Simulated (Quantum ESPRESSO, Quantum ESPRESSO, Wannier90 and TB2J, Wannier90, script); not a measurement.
## NaTiS2: a test of exchange couplings that could not be completed

Aim: exchange couplings of NaTiS2 from a Wannier model, and a test of them on the energies of other orders.

Calculated with Quantum ESPRESSO, Wannier90 and TB2J; PBE, plane waves, collinear spins.

## Step 1: Starting point

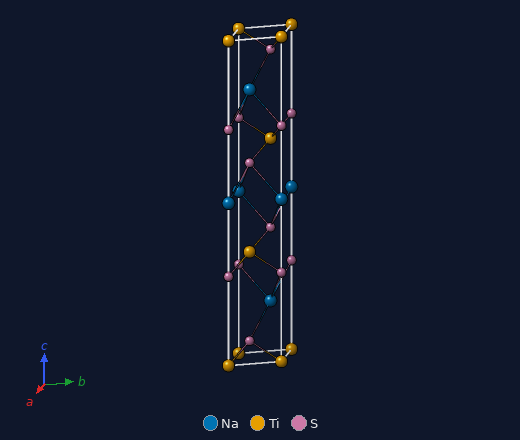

The starting structure, seen slightly off an axis (sodium blue, titanium orange, sulfur pink). This picture shows the conventional cell, with its axes. Bonds to atoms that aren't drawn are left out. Some periodic images of atoms are drawn too.

The cell is taken from the Crystallography Open Database. 

## Step 2: Self-consistent run

Isotropic couplings come from the two spin channels of a collinear state, so this run has no spin–orbit coupling. It also sets the energy scale for the windows.

Starting order: parallel moments.

The input, scf.in:

```
&control
  calculation = 'scf', prefix = 'w', outdir = './tmp', pseudo_dir = './pseudo'
/
&system
  ibrav = 0, nat = 4, ntyp = 3
  ecutwfc = 66
  occupations = 'smearing', smearing = 'fd', degauss = 0.003675
  nbnd = 25
  nspin = 2
  starting_magnetization(2) = 0.125
/
&electrons
  conv_thr = 1e-09, mixing_beta = 0.4, mixing_mode = 'plain', electron_maxstep = 100
/
CELL_PARAMETERS angstrom
 1.73450000 1.00141404 6.86000000
 -1.73450000 1.00141404 6.86000000
 0.00000000 -2.00282808 6.86000000
ATOMIC_SPECIES
 Na 1.0 Na.upf
 Ti 1.0 Ti.upf
 S 1.0 S.upf
ATOMIC_POSITIONS crystal
 Na 0.50000000 0.50000000 0.50000000
 Ti 0.00000000 0.00000000 0.00000000
 S 0.27400000 0.27400000 0.27400000
 S 0.72600000 0.72600000 0.72600000
K_POINTS automatic
 6 6 6 0 0 0
```

Run with:

```bash
$ OMP_NUM_THREADS=1 mpirun -n 4 pw.x -nk 4 -in scf.in > scf.out
```

The program printed:

```text
[excerpt: banner, timings and solver notes left out]
Program PWSCF v.7.5 starts
     bravais-lattice index     =            0
     lattice parameter (alat)  =      13.5047  a.u.
     unit-cell volume          =     482.4585 (a.u.)^3
     number of atoms/cell      =            4
     number of atomic types    =            3
     number of electrons       =        33.00
     number of Kohn-Sham states=           25
     kinetic-energy cutoff     =      66.0000  Ry
     charge density cutoff     =     264.0000  Ry
     scf convergence threshold =      1.0E-09
     mixing beta               =       0.4000
     number of iterations used =            8  plain     mixing
     Exchange-correlation= PBE
                           (   1   4   3   4   0   0   0)
     celldm(1)=  13.504724  celldm(2)=   0.000000  celldm(3)=   0.000000
     celldm(4)=   0.000000  celldm(5)=   0.000000  celldm(6)=   0.000000
     crystal axes: (cart. coord. in units of alat)
               a(1) = (   0.242710   0.140129   0.959925 )
               a(2) = (  -0.242710   0.140129   0.959925 )
               a(3) = (   0.000000  -0.280257   0.959925 )
     reciprocal axes: (cart. coord. in units 2 pi/alat)
               b(1) = (  2.060073  1.189384  0.347249 )
               b(2) = ( -2.060073  1.189384  0.347249 )
               b(3) = (  0.000000 -2.378767  0.347249 )
     PseudoPot. # 1 for Na read from file:
     ./pseudo/Na.upf
     Pseudo is Norm-conserving, Zval =  9.0
     Generated using ONCVPSP code by D. R. Hamann
     PseudoPot. # 2 for Ti read from file:
     ./pseudo/Ti.upf
     Pseudo is Norm-conserving + core correction, Zval = 12.0
     Generated using ONCVPSP code by D. R. Hamann
     PseudoPot. # 3 for S  read from file:
     ./pseudo/S.upf
     Pseudo is Norm-conserving + core correction, Zval =  6.0
     Generated using ONCVPSP code by D. R. Hamann
     atomic species   valence    mass     pseudopotential
     Na                9.00     1.00000     Na( 1.00)
     Ti               12.00     1.00000     Ti( 1.00)
     S                 6.00     1.00000     S ( 1.00)
     Starting magnetic structure
     atomic species   magnetization
     Na              0.000
     Ti              0.125
     S               0.000
[... cut ...]
          k =-0.0000 1.5858 0.1157 (  4374 PWs)   bands (ev):
   -48.2268 -44.2227 -24.7124 -24.6283 -24.3588 -16.1621 -16.1290 -16.0831
    -4.8775  -4.1635   3.0034   3.8233   4.6347   5.0830   6.2156   6.4562
     8.8761  10.3834  10.6356  11.3265  12.4410  13.1455  14.3711  15.2203
    16.1176
          k = 1.7167 0.9912-0.2315 (  4366 PWs)   bands (ev):
   -48.2326 -44.2245 -24.6409 -24.6126 -24.3733 -16.1326 -16.1227 -16.0876
    -5.6330  -4.2455   3.4758   3.7832   4.8166   6.0673   6.3344   6.9600
     9.3408  10.0005  10.6634  11.2414  12.3567  12.5463  14.9843  16.2035
    17.0503
          k = 1.7167 0.5947-0.1736 (  4368 PWs)   bands (ev):
   -48.2282 -44.2231 -24.6877 -24.6315 -24.3625 -16.1522 -16.1296 -16.0837
    -5.0876  -4.1809   3.3182   3.8922   4.7052   5.0351   5.8989   6.7212
     9.5922   9.7192  10.8202  11.3789  11.6614  13.3632  15.4463  15.9000
    16.7057
          k = 0.0000 0.0000-0.5209 (  4402 PWs)   bands (ev):
   -48.2357 -44.2254 -24.6048 -24.6048 -24.3805 -16.1206 -16.1206 -16.0912
    -5.9516  -4.2980   3.1847   4.6683   4.6683   5.3663   7.6804   7.6804
     9.3015   9.3015  10.5545  11.6554  12.6487  12.6487  14.0070  15.0549
    16.9907
     the Fermi energy is     9.1212 ev
!    total energy              =    -254.62393852 Ry
     estimated scf accuracy    <          3.8E-10 Ry
     smearing contrib. (-TS)   =      -0.00155859 Ry
     internal energy E=F+TS    =    -254.62237993 Ry
     The total energy is F=E-TS. E is the sum of the following terms:
     one-electron contribution =    -135.36446220 Ry
     hartree contribution      =      78.62483671 Ry
     xc contribution           =     -44.30496681 Ry
     ewald contribution        =    -153.57778763 Ry
     total magnetization       =     0.64 Bohr mag/cell
     absolute magnetization    =     0.68 Bohr mag/cell
     convergence has been achieved in  14 iterations
     XML data file, charge density, pseudopotentials, collected wavefunctions
     Called by init_run:
     Called by electrons:
     Called by c_bands:
     Called by *egterg:
     Called by h_psi:
                                        0.00s GPU  (     978 calls)
     General routines
     Parallel routines
=------------------------------------------------------------------------------=
   JOB DONE.
=------------------------------------------------------------------------------=
=------------------------------------------------------------------------------=
   JOB DONE.
=------------------------------------------------------------------------------=
```

It took 2.7 min on 4 MPI ranks of Arm Neoverse V1, shared host; 11 min of CPU time.

Read from the output:

```
Fermi energy           : 9.121 eV
magnetization          : 0.64 μB
absolute magnetization : 0.68 μB
```

Spin moment in the sphere by atom:

```csv
atom,spin moment in the sphere (μB)
Na1,0.006
Ti2,0.422
S3,0.002
S4,0.002
```

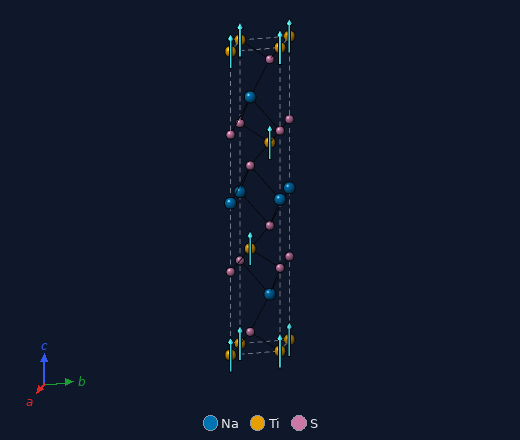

Spin moment in the sphere as arrows, the longest 0.422 μB. Up and down stand for the sign. Arrows give size and sign along the axis of quantisation, drawn up and down the page. Bonds to atoms that aren't drawn are left out. Some periodic images of atoms are drawn too.

The run ends ferromagnetic, in the typed pattern.

## Step 3: States on the Wannier mesh

This interface needs every point of a uniform mesh, without symmetry, and many empty states for the outer window.

The input, nscf.in:

```
&control
  calculation = 'nscf', prefix = 'w', outdir = './tmp', pseudo_dir = './pseudo', verbosity = 'low'
/
&system
  ibrav = 0, nat = 4, ntyp = 3
  ecutwfc = 66
  occupations = 'smearing', smearing = 'fd', degauss = 0.003675
  nbnd = 31
  nspin = 2
  starting_magnetization(2) = 0.125
  nosym = .true., noinv = .true.
/
&electrons
  conv_thr = 1e-09, mixing_beta = 0.4, mixing_mode = 'plain', electron_maxstep = 100, diago_full_acc = .true.
/
CELL_PARAMETERS angstrom
 1.73450000 1.00141404 6.86000000
 -1.73450000 1.00141404 6.86000000
 0.00000000 -2.00282808 6.86000000
ATOMIC_SPECIES
 Na 1.0 Na.upf
 Ti 1.0 Ti.upf
 S 1.0 S.upf
ATOMIC_POSITIONS crystal
 Na 0.50000000 0.50000000 0.50000000
 Ti 0.00000000 0.00000000 0.00000000
 S 0.27400000 0.27400000 0.27400000
 S 0.72600000 0.72600000 0.72600000
K_POINTS crystal
64
 0.0000000000 0.0000000000 0.0000000000 0.01562500
 0.0000000000 0.0000000000 0.2500000000 0.01562500
 0.0000000000 0.0000000000 0.5000000000 0.01562500
 ... (the rest of the uniform mesh)
```

Run with:

```bash
$ OMP_NUM_THREADS=1 mpirun -n 4 pw.x -nk 4 -in nscf.in > nscf.out
```

The program printed:

```text
[excerpt: banner, timings and solver notes left out]
[banner, memory and clock lines left out]
     bravais-lattice index     =            0
     lattice parameter (alat)  =      13.5047  a.u.
     unit-cell volume          =     482.4585 (a.u.)^3
     number of atoms/cell      =            4
     number of atomic types    =            3
     number of electrons       =        33.00
     number of Kohn-Sham states=           31
     kinetic-energy cutoff     =      66.0000  Ry
     charge density cutoff     =     264.0000  Ry
[...]
new r_m :   0.1354 (alat units)  1.8285 (a.u.) for type    3
     The potential is recalculated from file :
     ./tmp/w.save/charge-density
     Starting wfcs are   23 randomized atomic wfcs +    8 random wfcs
     Band Structure Calculation
     End of band structure calculation
     Number of k-points >= 100: set verbosity='high' to print the bands.
     the Fermi energy is     9.1038 ev
     (compare with:     9.1212 eV, computed in scf)
     XML data file, pseudopotentials, collected wavefunctions
                                        0.00s GPU  (    1695 calls)
                                        0.00s GPU  (    1695 calls)
```

Elapsed: 4.1 min, on 4 MPI ranks; 16 min of CPU time.

## Step 4: The interface to Wannier90, spin up

Overlaps and projections are written for Wannier90; the same call with spin_component = 'down' serves the other channel.

The input, pw2wan.in:

```
&inputpp
  outdir = './tmp', prefix = 'w', seedname = 'w_up'
  write_mmn = .true., write_amn = .true., spin_component = 'up'
/
```

Run with:

```bash
$ OMP_NUM_THREADS=1 mpirun -n 4 pw2wannier90.x -in pw2wan.in > pw2wannier90_up.out
```

The program printed:

```text
[excerpt: banner, timings and solver notes left out]
[banner, memory and clock lines left out]
     Reading nscf_save data
     ./tmp/w.save/
     IMPORTANT: XC functional enforced from input :
     Exchange-correlation= PBE
                           (   1   4   3   4   0   0   0)
     Any further DFT definition will be discarded
     Please, verify this is what you really want
     Reading collected, re-writing distributed wavefunctions
      Spin CASE ( up )
  Wannier mode is: standalone
  -----------------
  *** Reading nnkp
  -----------------
[...]
[... cut ...]
    0.000000    0.000000    2.090717  1  2  1    1.000000
    0.000000    0.000000    2.090717  1  3  1    1.000000
  Reading data about k-point neighbours
  All neighbours are found
  Opening pp-files
  *** Compute  A projections
  Number of local k points =      128
  AMN calculated
  ---------------
  *** Compute  M
  ---------------
  Number of local k points =      128
  MMN calculated
  *** Orbital terms are not computed
  *** SHC terms are not computed
  ----------------
  *** Write bands
  ----------------
  *** Plot info is not printed
  *** Parity info is not printed
  ------------
  *** Stop pp
  ------------
     Internal routines:
     Internal routines:
```

Elapsed: 20 s, on 4 MPI ranks.

## Step 5: Wannier90, spin up

The subspace is chosen for smoothness across the zone with the frozen states kept; with no localisation steps the functions are the projections of the trial orbitals on that subspace.

The input, w_up.win:

```
num_wann = 14
num_bands = 23
exclude_bands = 1-8
dis_win_max = 19.65
dis_froz_max = 11.12
dis_num_iter = 200
dis_conv_tol = 1e-7
dis_mix_ratio = 0.8
num_iter = 0
conv_tol = 1e-6
conv_window = 4
num_print_cycles = 50
guiding_centres = true
write_hr = true
write_xyz = true
begin projections
f=0.000000,0.000000,0.000000:s;d
f=0.274000,0.274000,0.274000:s;p
f=0.726000,0.726000,0.726000:s;p
end projections
begin unit_cell_cart
ang
 1.73450000 1.00141404 6.86000000
 -1.73450000 1.00141404 6.86000000
 0.00000000 -2.00282808 6.86000000
end unit_cell_cart
begin atoms_frac
Na 0.50000000 0.50000000 0.50000000
Ti 0.00000000 0.00000000 0.00000000
S 0.27400000 0.27400000 0.27400000
S 0.72600000 0.72600000 0.72600000
end atoms_frac
mp_grid = 4 4 4
begin kpoints
 0.0000000000 0.0000000000 0.0000000000
 0.0000000000 0.0000000000 0.2500000000
 0.0000000000 0.0000000000 0.5000000000
 ... (the rest of the uniform mesh)
end kpoints
```

Run with:

```bash
$ OMP_NUM_THREADS=1 mpirun -n 4 wannier90.x w_up > wannier90_up.out
```

The program printed:

```text
[excerpt: banners, tables of k-points and intermediate centres left out]
                                    SYSTEM
                                    ------
                              Lattice Vectors (Ang)
                    a_1     1.734500   1.001414   6.860000
                    a_2    -1.734500   1.001414   6.860000
                    a_3     0.000000  -2.002828   6.860000
                   Unit Cell Volume:      71.49297  (Ang^3)
                        Reciprocal-Space Vectors (Ang^-1)
                    b_1     1.811238   1.045719   0.305305
[...]
 All done: wannier90 exiting
```

This step gave:

```
gauge-invariant spread : 15.52 Å²
diagonal spread        : 29.10 Å²
off-diagonal spread    : 10.32 Å²
total spread           : 54.93 Å²
```

Interpolated by postw90 (geninterp) along a path through the zone, the model misses the run's bands near the Fermi energy by 47 meV r.m.s. (347 meV at most).

[end of part 1 of 2]

[Logs and program files are shortened in this print: banners, set-up blocks, solver, clock and traceback lines can be left out without a mark of their own.]

[Logs are printed without paths, hosts, clocks, repeated set-up lines and the standing remarks that a program may print on its own settings, such as how far it seeks lower states.]

[Hosts, paths, dates, database ids (printed as entryN), source tags and the programs' standing remarks are cut or masked in the printed files.]

[Where a cell is said to come from a database of computed structures, the database is the Materials Project.]

[Lattice constants of own cells that a recipe calls measured were typed without a cited source.]
